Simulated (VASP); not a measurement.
# SnAu seen along its three axes

Yuanjiangite (SnAu) in the hexagonal space group P6₃/mmc, a = 4.397 Å and c = 5.701 Å. This is the relaxed structure, by PBE in VASP.

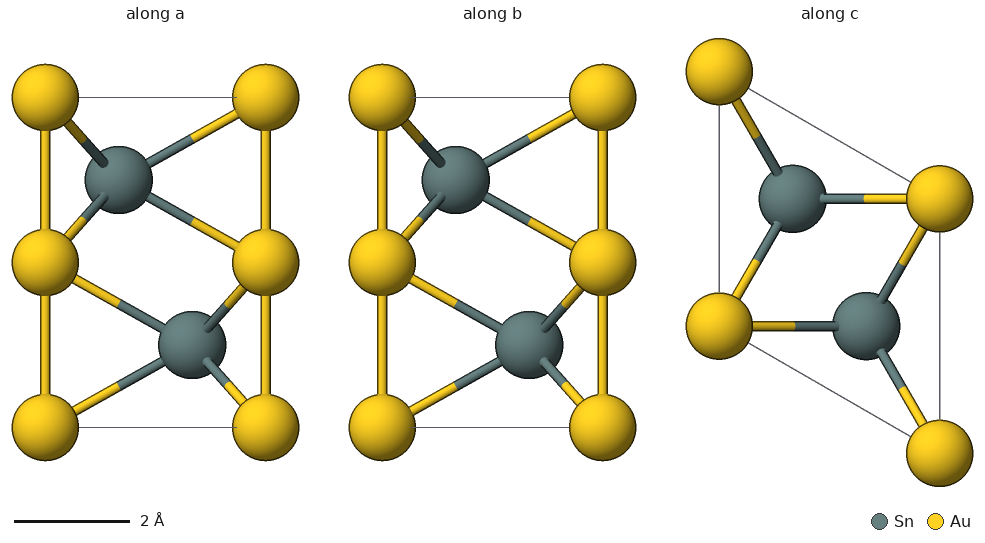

Down c the outline of the cell is a rhombus with angles of 60° and 120°, 4.40 Å on a side. The other two views show the cell's height c = 5.70 Å.

Atoms that lie behind one another merge in such a view: the 14 balls drawn show at 8 places down a, 8 places down b and 6 places down c.

Run time: 52 s on 2 MPI ranks of Intel Xeon 6975P-C (Granite Rapids), shared host (VASP, cell relaxation, PBE, SnAu, 4 atoms, k-mesh 6×6×4, cutoff 520 eV).
